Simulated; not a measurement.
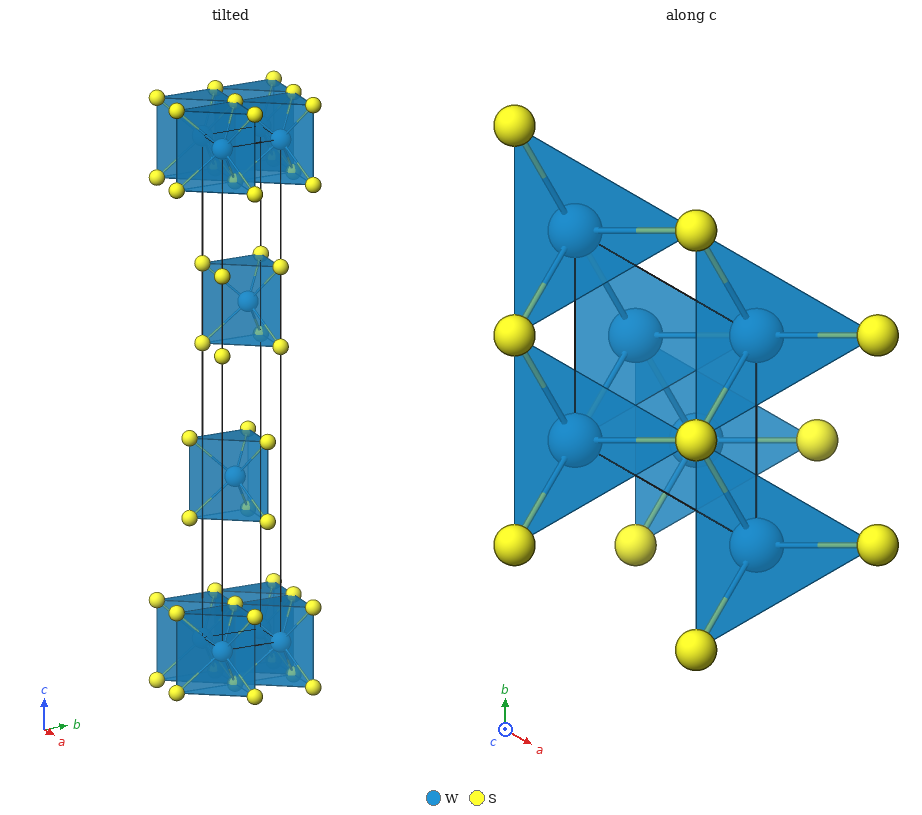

The image is a polyhedral drawing of a crystal, viewed slightly off an axis and along the c axis. Lines trace the edges of the conventional unit cell. Some atoms of the next cells are drawn as well.

WS2, space group R3m (No. 160), a = 3.15 Å, b = 3.15 Å, c = 19.73 Å, α = 90.00°, β = 90.00°, γ = 120.00°.

The numbers come from DFT PBEsol, scalar-relativistic, plane waves, PAW, using wavefunction cutoff 420 eV, Brillouin-zone sampling on a 12×12×2 mesh, Gaussian smearing of 0.02 eV, no spin polarisation.

**Classify it as metallic or gapped, with the value.**

A semiconductor at this level, with a gap of 1.30 eV.

**Give the pressure and its sign.**

The computed pressure is -0.2 GPa (stretched: it would shrink).

The structure comes from a structure listed in the Materials Project. Earlier steps of the study, as a rule a relaxation of our own, may have changed the cell and positions, so they can lie some per cent off the listed ones. It was run through an electronic-structure code as a DFT input.

Timing: the run behind this (9 atoms in its input, 3 SCF iterations) took 90 s (wall time) on one thread of Arm Neoverse V2, with a peak memory of 0.49 GiB. The host was shared, so the time is rough. The program was a development build.
